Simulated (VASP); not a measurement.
Sb: geometry relaxation (part 1 of 2)

Sb (R-3m, 2 atoms in the cell), computed with Kohn-Sham DFT of a periodic cell, PBE, VASP PAW PBE potentials, recommended, no spin polarisation (VASP 6.6.1).

The structure derives from an entry of the Crystallography Open Database.

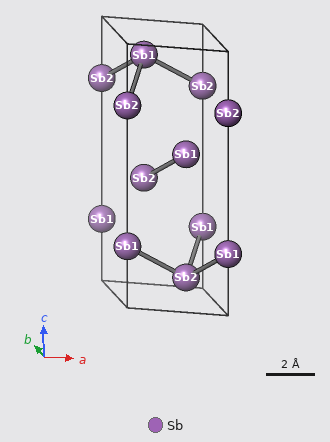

Figure 1. The starting structure (ball-and-stick view of the cell 3 times as large as that of the calculation, set on its symmetry axes, seen slightly off an axis; atoms are numbered from 1 in the order of the input).

## INCAR
```
SYSTEM = Sb
ALGO     = Normal         ! electronic algorithm
EDIFF    = 1E-7           ! SCF threshold, eV
EDIFFG   = -0.002         ! ionic threshold
ENCUT    = 200            ! plane-wave cutoff, eV
GGA      = PE             ! functional
IBRION   = 2              ! ionic algorithm
ISIF     = 3              ! what is computed and relaxed
ISMEAR   = 0              ! smearing method
LASPH    = .TRUE.         ! aspherical terms in the spheres
LCHARG   = .FALSE.        ! write CHGCAR
LREAL    = .FALSE.        ! projectors in reciprocal space
LWAVE    = .FALSE.        ! write WAVECAR
NELM     = 100            ! most SCF steps
NSW      = 80             ! ionic steps
PREC     = Accurate       ! precision mode
SIGMA    = 0.02           ! smearing width, eV
```

## KPOINTS
```
k-points
0
G
  9 9 9
  0 0 0
```

## POSCAR
```
Sb                                      
1.0
    2.1895082395      1.2641131701      3.8220694644
   -2.1895082395      1.2641131701      3.8220694644
    0.0000000000     -2.5282263401      3.8220694644
  Sb            
     2
Direct
     0.2332328678139085    0.2332328678139085    0.2332328678139085
     0.7667671321860916    0.7667671321860916    0.7667671321860916
```

Run as:
```bash
cat potpaw_PBE.64/Sb/POTCAR > POTCAR
mpirun -np 1 vasp_std > vasp.out
```

## OSZICAR
```
N       E                     dE             d eps       ncg     rms          rms(c)
DAV:   1     0.149426291035E+02    0.14943E+02   -0.22125E+03  1554   0.400E+02
DAV:   2    -0.765453756002E+01   -0.22597E+02   -0.21789E+02  2211   0.854E+01
DAV:   3    -0.827184682615E+01   -0.61731E+00   -0.61453E+00  1831   0.165E+01
DAV:   4    -0.827635506736E+01   -0.45082E-02   -0.45063E-02  1799   0.135E+00
DAV:   5    -0.827637360052E+01   -0.18533E-04   -0.18533E-04  1724   0.908E-02    0.329E+00
DAV:   6    -0.827700491268E+01   -0.63131E-03   -0.22975E-03  1679   0.412E-01    0.197E+00
DAV:   7    -0.827725124173E+01   -0.24633E-03   -0.55170E-03  1550   0.624E-01    0.916E-02
DAV:   8    -0.827738581178E+01   -0.13457E-03   -0.18211E-04  1683   0.947E-02    0.238E-02
DAV:   9    -0.827741485503E+01   -0.29043E-04   -0.42757E-05  1617   0.496E-02    0.454E-03
DAV:  10    -0.827741557759E+01   -0.72256E-06   -0.51104E-06  1894   0.139E-02    0.138E-03
DAV:  11    -0.827741561887E+01   -0.41283E-07   -0.35818E-07  1615   0.454E-03
   1 F= -.82774156E+01 E0= -.82774156E+01  d E =-.827742E+01
       N       E                     dE             d eps       ncg     rms          rms(c)
DAV:   1    -0.827741859681E+01   -0.30192E-05   -0.62405E-05  1612   0.410E-02    0.609E-03
DAV:   2    -0.827741704119E+01    0.15556E-05   -0.12324E-06  1617   0.759E-03    0.346E-03
DAV:   3    -0.827741597454E+01    0.10666E-05   -0.16123E-06  1605   0.642E-03    0.135E-03
DAV:   4    -0.827741597386E+01    0.67217E-09   -0.13075E-08   774   0.105E-03
   2 F= -.82774160E+01 E0= -.82774160E+01  d E =-.354992E-06
       N       E                     dE             d eps       ncg     rms          rms(c)
DAV:   1    -0.827741623418E+01   -0.25965E-06   -0.43125E-06  1621   0.108E-02    0.162E-03
DAV:   2    -0.827741617753E+01    0.56650E-07   -0.83582E-08   807   0.199E-03
   3 F= -.82774162E+01 E0= -.82774162E+01  d E =-.558660E-06
       N       E                     dE             d eps       ncg     rms          rms(c)
DAV:   1    -0.827741627718E+01   -0.43000E-07   -0.25223E-06  1606   0.832E-03    0.130E-03
DAV:   2    -0.827741623626E+01    0.40919E-07   -0.60167E-08   789   0.163E-03
   4 F= -.82774162E+01 E0= -.82774162E+01  d E =-.617391E-06
```

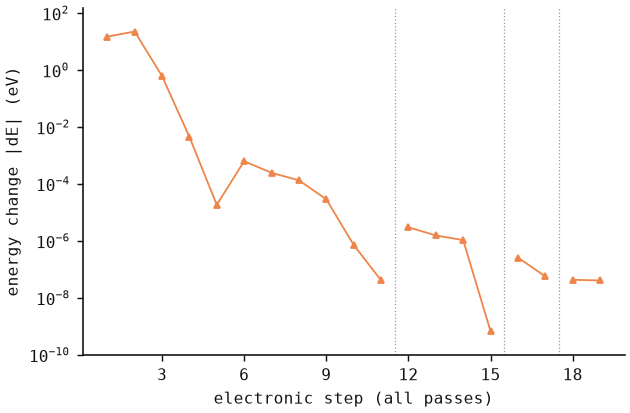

Figure 2. Convergence of the self-consistent field: energy change |dE| against the electronic step. Each stretch between dotted lines is the SCF of one geometry step of a relaxation. The 4 ionic steps take 2 to 11 electronic steps each. The density is held fixed in the first few steps, and dE rises again when its update begins.

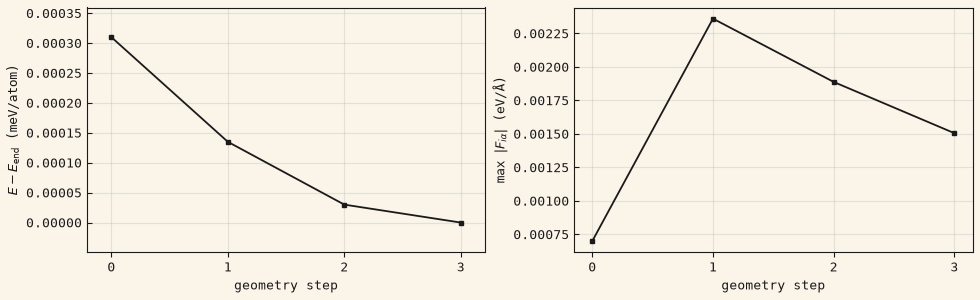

Figure 3. Progress of the relaxation, step by step (steps are counted from 0). After 3 geometry steps the energy has fallen by next to nothing (0.0 meV per atom). Largest force component: 0.0007 eV/Å at the start, 0.0015 eV/Å at the end. No atom moves by more than 0.005 Å. The cell stays as it was. The space group stays R-3m (No. 166).

## Parts of OUTCAR
```
SYSTEM = Sb
   EDIFF = 1E-7
   EDIFFG = -0.002
   ENCUT = 200
   GGA = PE
   IBRION = 2
   ISIF = 3
   ISMEAR = 0
   LASPH = .TRUE.
   LREAL = .FALSE.
   NELM = 100
   NSW = 80
   PREC = Accurate

 ion  position               nearest neighbor table
   1  0.233  0.233  0.233-   2 2.95   2 2.95   2 2.95   2 3.41   2 3.41   2 3.41
   2  0.767  0.767  0.767-   1 2.95   1 2.95   1 2.95   1 3.41   1 3.41   1 3.41

  LATTYP: Found a trigonal (rhomboedric) cell.
 ALAT       =     4.5825913442
 COS(alpha) =     0.5434368017

  Lattice vectors:

 A1 = (   2.1895082395,   1.2641131701,   3.8220694644)
 A2 = (  -2.1895082395,   1.2641131701,   3.8220694644)
 A3 = (   0.0000000000,  -2.5282263401,   3.8220694644)

Analysis of symmetry for initial positions (statically):
=====================================================================
 Subroutine PRICEL returns:
 Original cell was already a primitive cell.

 Routine SETGRP: Setting up the symmetry group for a
 trigonal (rhombohedral) supercell.

 Subroutine GETGRP returns: Found 12 space group operations
 (whereof 12 operations were pure point group operations)
 out of a pool of 12 trial point group operations.

The static configuration has the point symmetry D_3d.

Analysis of symmetry for dynamics (positions and initial velocities):
=====================================================================
 Subroutine PRICEL returns:
 Original cell was already a primitive cell.

 Routine SETGRP: Setting up the symmetry group for a
 trigonal (rhombohedral) supercell.

 Subroutine GETGRP returns: Found 12 space group operations
 (whereof 12 operations were pure point group operations)
 out of a pool of 12 trial point group operations.

The dynamic configuration has the point symmetry D_3d.

 Subroutine INISYM returns: Found 12 space group operations
 (whereof 12 operations are pure point group operations),
 and found     1 'primitive' translations

----------------------------------------------------------------------------------------

                                     Primitive cell

  volume of cell :      63.4720

  direct lattice vectors                    reciprocal lattice vectors
     2.189508239  1.264113170  3.822069464     0.228361781  0.131844736  0.087212788
    -2.189508239  1.264113170  3.822069464    -0.228361781  0.131844736  0.087212788
     0.000000000 -2.528226340  3.822069464     0.000000000 -0.263689471  0.087212788

  length of vectors
     4.582591344  4.582591344  4.582591343     0.277737659  0.277737659  0.277737660

  position of ions in fractional coordinates (direct lattice)
     0.233232868  0.233232868  0.233232868
     0.766767132  0.766767132  0.766767132

  ion indices of the primitive-cell ions
   primitive index   ion index
                 1           1
                 2           2

----------------------------------------------------------------------------------------

 KPOINTS: k-points

Automatic generation of k-mesh.
 Grid dimensions read from file:
 generate k-points for:    9    9    9

 Generating k-lattice:

  Cartesian coordinates                     Fractional coordinates (reciprocal lattice)
     0.025373531  0.014649415  0.009690310     0.111111111  0.000000000  0.000000000
    -0.025373531  0.014649415  0.009690310     0.000000000  0.111111111  0.000000000
     0.000000000 -0.029298830  0.009690310     0.000000000  0.000000000  0.111111111

  Length of vectors
     0.030859740  0.030859740  0.030859740

  Shift w.r.t. Gamma in fractional coordinates (k-lattice)
     0.000000000  0.000000000  0.000000000

 Subroutine IBZKPT returns following result:
 ===========================================

 Found     85 irreducible k-points:

 Following reciprocal coordinates:
            Coordinates               Weight
  0.000000  0.000000  0.000000      1.000000
  0.111111  0.000000  0.000000      6.000000
  0.222222  0.000000 -0.000000      6.000000
  0.333333  0.000000  0.000000      6.000000
  0.444444  0.000000 -0.000000      6.000000
  0.111111  0.111111  0.000000      6.000000
  0.222222  0.111111  0.000000     12.000000
  0.333333  0.111111  0.000000     12.000000
  0.444444  0.111111  0.000000     12.000000
 -0.444444  0.111111  0.000000     12.000000
 -0.333333  0.111111  0.000000     12.000000
 -0.222222  0.111111  0.000000     12.000000
 -0.111111  0.111111  0.000000      6.000000
  0.222222  0.222222 -0.000000      6.000000
  0.333333  0.222222  0.000000     12.000000
  0.444444  0.222222  0.000000     12.000000
 -0.444444  0.222222  0.000000     12.000000
 -0.333333  0.222222 -0.000000     12.000000
 -0.222222  0.222222  0.000000      6.000000
  0.333333  0.333333 -0.000000      6.000000
  0.444444  0.333333 -0.000000     12.000000
 -0.444444  0.333333  0.000000     12.000000
 -0.333333  0.333333  0.000000      6.000000
  0.444444  0.444444 -0.000000      6.000000
 [... further k-points ...]
   k-points           NKPTS =     85   k-points in BZ     NKDIM =     85   number of bands    NBANDS=      9
   number of dos      NEDOS =    301   number of ions     NIONS =      2
   total plane-waves  NPLWV =  13824
   dimension x,y,z NGX =    24 NGY =   24 NGZ =   24
   dimension x,y,z NGXF=    48 NGYF=   48 NGZF=   48
   ions per type =               2
   NGX,Y,Z   is equivalent  to a cutoff of   8.71,  8.71,  8.71 a.u.
   NGXF,Y,Z  is equivalent  to a cutoff of  17.41, 17.41, 17.41 a.u.
 SYSTEM =  Sb
   PREC   = accura    normal or accurate (medium, high low for compatibility)
   ISTART =      0    job   : 0-new  1-cont  2-samecut
   ICHARG =      2    charge: 1-file 2-atom 10-const
   ISPIN  =      1    spin polarized calculation?
   LNONCOLLINEAR =      F non collinear calculations
   LSORBIT =      F    spin-orbit coupling
   LASPH  =      T    aspherical Exc in radial PAW
   ENCUT  =  200.0 eV  14.70 Ry    3.83 a.u.   5.28  5.28  5.28*2*pi/ulx,y,z
   NELM   =    100;   NELMIN=  2; NELMDL= -5     # of ELM steps
   EDIFF  = 0.1E-06   stopping-criterion for ELM
   LREAL  =      F    real-space projection
   EDIFFG = -.2E-02   stopping-criterion for IOM
   NSW    =     80    number of steps for IOM
   IBRION =      2    ionic relax: 0-MD 1-quasi-New 2-CG
   NFREE  =      1    steps in history (QN), initial steepest desc. (CG)
   ISIF   =      3    stress and relaxation
   ISYM   =      2    0-nonsym 1-usesym 2-fastsym
   POTIM  = 0.5000    time-step for ionic-motion
   TEBEG  =    0.0;   TEEND  =   0.0 temperature during run
   PSTRESS=    0.0 pullay stress
   NELECT =      10.0000    total number of electrons
   NUPDOWN=      -1.0000    fix difference up-down
   EMIN   =  10.00;   EMAX   =-10.00  energy-range for DOS
   EFERMI =   0.00;   METHOD = LEGACY
   ISMEAR =     0;   SIGMA  =   0.02  broadening in eV -4-tet -1-fermi 0-gaus
   EFERMI_NEDOS =   21; number of points for ismear=-14 and -15
   IALGO  =     38    algorithm
   IMIX   =      4    mixing-type and parameters
     AMIX     =   0.40;   BMIX     =  1.00
     AMIX_MAG =   1.60;   BMIX_MAG =  1.00
  volume/ion in A,a.u.               =      31.74       214.17
  Fermi-wavevector in a.u.,A,eV,Ry     =   0.884194  1.670884 10.637012  0.781798
  Thomas-Fermi vector in A             =   2.005061
   LORBIT       =      0    0 simple, 1 ext, 2 COOP (PROOUT), +10 PAW based schemes
   GGA     = PE    functional components
   LHFCALC =     F    Hartree Fock is set to
   AEXX    =    0.0000 exact exchange contribution
   IVDW    =     0    specifies the selected vdW correction
   LEPSILON=     F    determine dielectric tensor
   LRPA    =     F    only Hartree local field effects (RPA)
 conjugate gradient relaxation of ions
 non-spin polarized calculation
 Gauss-broadening in eV      SIGMA  =   0.02
  energy-cutoff  :      200.00
  volume of cell :       63.47
 maximum number of plane-waves:       416
 NGX is ok and might be reduce to    24
   NGX = 11   NGY = 11   NGZ = 11

--------------------------------------- Ionic step        1  -------------------------------------------

 number of electron      10.0000000 magnetization

 number of electron       9.9999998 magnetization

 Free energy of the ion-electron system (eV)
  ---------------------------------------------------
  ext. energy  EPLUGINS =         0.00000000
  ---------------------------------------------------
  free energy    TOTEN  =        -8.27741562 eV

  energy without entropy =       -8.27741562  energy(sigma->0) =       -8.27741562

------------------------ aborting loop because EDIFF is reached ----------------------------------------
```

The PBE cell relaxation behind this (2 atoms in its input) took 8.5 s (wall time) on one MPI rank of Intel Xeon 6975P-C (Granite Rapids). The host was shared with other jobs, which can slow a run.
